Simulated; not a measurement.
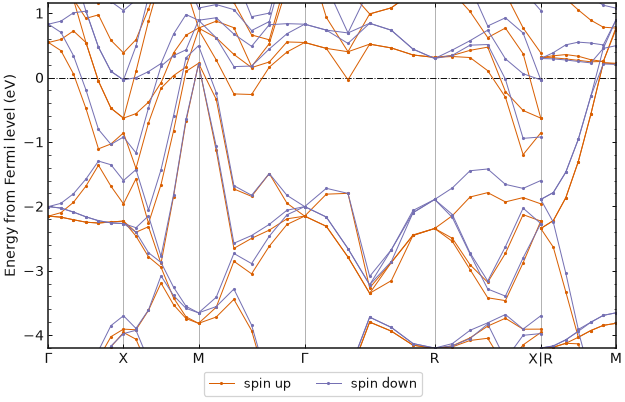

Band structure. Energies are counted from the Fermi level. The path has few k points, so lines between them are rough.

Which Bravais lattice do the labels of the path belong to?

A simple cubic lattice: the path Γ–X–M–Γ–R–X|R–M runs through the special points of its Brillouin zone.

Structure: VRu, space group Pm-3m, 2 atoms in the cell, VRu type.

Computed with an electronic-structure code: DFT PBE, scalar-relativistic, plane waves, PAW, spin-polarised, 10×10×10 k mesh, 420 eV cutoff, Gaussian smearing of 0.05 eV.

Does this material conduct, going by its bands?

A metal: bands cross the Fermi level along this path.

Which levels at Γ lie nearest to the Fermi level?

At Γ the nearest levels lie 2.00 eV below and 0.55 eV above the Fermi level.

The PBE single point behind this (2 atoms in its input) took 2.5 min (wall time) on 4 threads of Intel Xeon at 2.5 GHz (Skylake/Cascade Lake), with a peak memory of 0.94 GiB. The host was shared, and the program was a development build.
